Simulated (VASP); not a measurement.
# Vibrational modes of IrO₂

IrO₂, tetragonal, space group P4₂/mnm (No. 136). The arrows show how the atoms move in three of the vibrations at the zone centre; half a period later all arrows turn round. Modes computed with PBE in VASP (8 × 8 × 12 k-points), at the computed lattice constants.

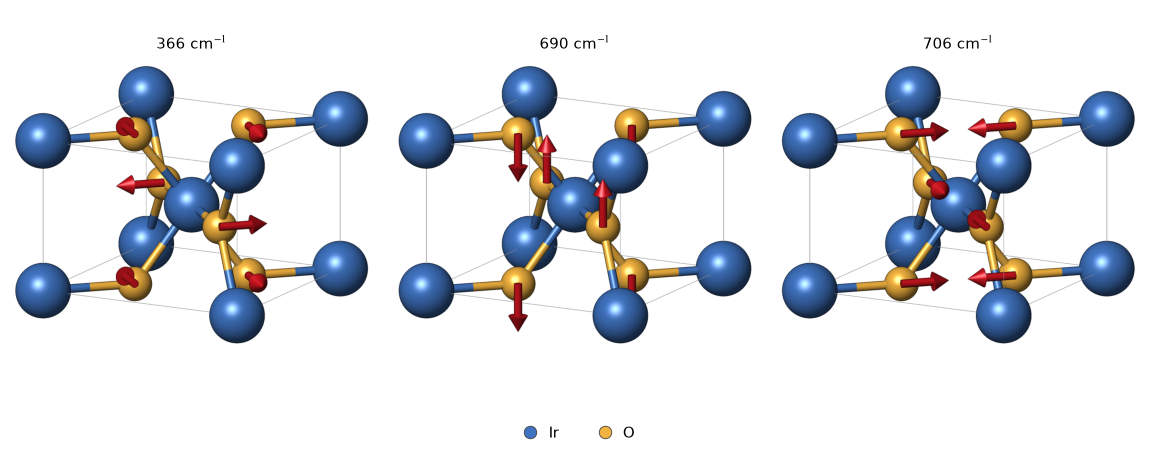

- The mode at 366 cm⁻¹: only O atoms move.
- The mode at 690 cm⁻¹: O has 97 % of the kinetic energy.
- The mode at 706 cm⁻¹: the Ir atoms stay at rest and the O atoms move.

Measured cost: 6 min on 8 MPI ranks of AMD EPYC 7R43 (Zen 3), shared host (VASP, finite displacements, PBE, IrO2, 6 atoms, k-mesh 8×8×12, cutoff 520 eV).
